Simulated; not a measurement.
# Hf on the Si site in Si₃N₄: how the atoms around it move

Hf on the Si site in Si₃N₄, a crystal with space group P6₃/m: neutral, in a supercell of 126 atoms. The atoms were relaxed with PBEsol.

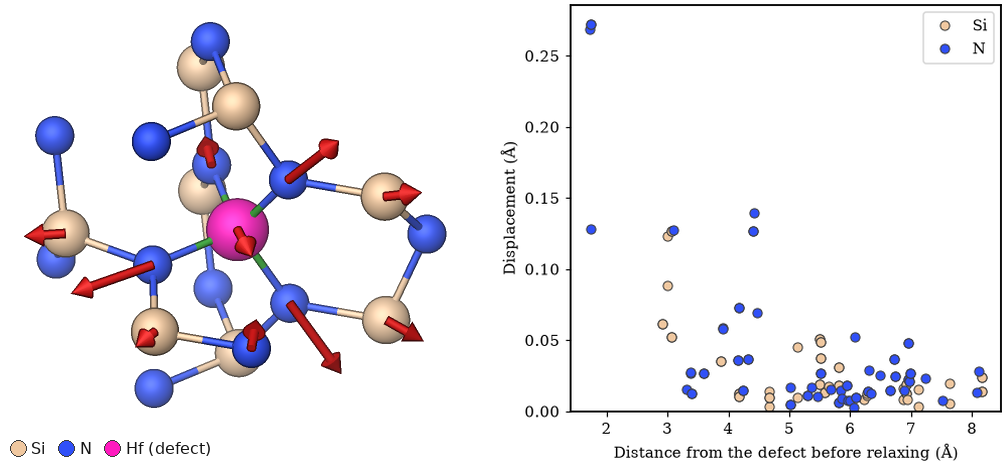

Left: the surroundings of the defect before relaxing, with arrows 6 times as long as the displacements. Right: how far each other atom moves.

The nearest neighbours of the Hf atom are four N. Their distance from it grows from 1.74 to 1.98 Å on average. Hf itself leaves the site's centre by 0.13 Å. The largest displacement of another atom is 0.27 Å; beyond 4.4 Å, half the shortest distance between a defect and its periodic image, no atom moves by more than 0.14 Å.

Run time: 4.2 min on 4 threads of Arm Neoverse V1, shared host (relaxation of atoms, PBEsol, HfSi53N72, 126 atoms, k-mesh 1×1×1, cutoff 420 eV).
